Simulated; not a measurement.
# Nb₅Te₄: crystal structure

Nb₅Te₄, tetragonal, space group I4/m (No. 87), with a = 10.401 Å and c = 3.694 Å. Cell and atoms were relaxed with PBE.

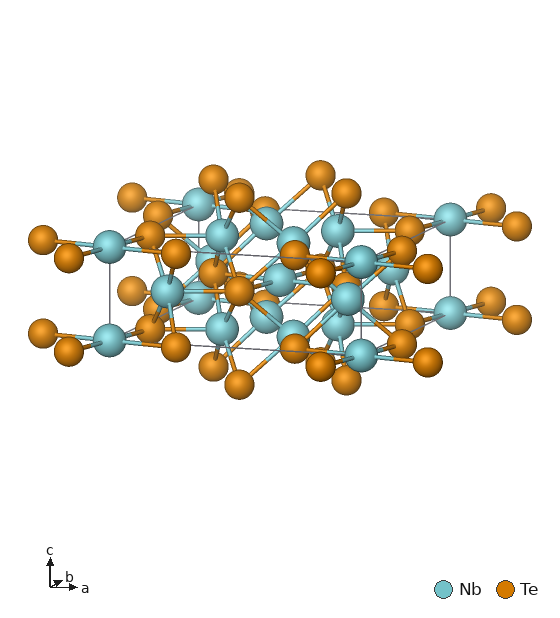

The frame is the conventional cell. Atoms beyond the cell are drawn where they complete the neighbours of those inside.

Of the 10 Nb atoms in the cell, 2 have four Te neighbours, 3.03 Å away, in a flat square. The other 8 have five Te neighbours, 2.80–2.85 Å away, at the corners of a square pyramid. Each Te is bound to six Nb. The bonds link all atoms into one three-dimensional net.

The conventional cell holds 2 formula units in 399.6 Å³, which makes a density of 8.10 g/cm³. The run says nothing on whether this crystal structure is the stable one.

Measured cost: 6.4 min on 1 thread of Intel Xeon 6975P-C (Granite Rapids), shared host (cell relaxation, PBE, Nb5Te4, 9 atoms, k-mesh 11×11×11, cutoff 420 eV).
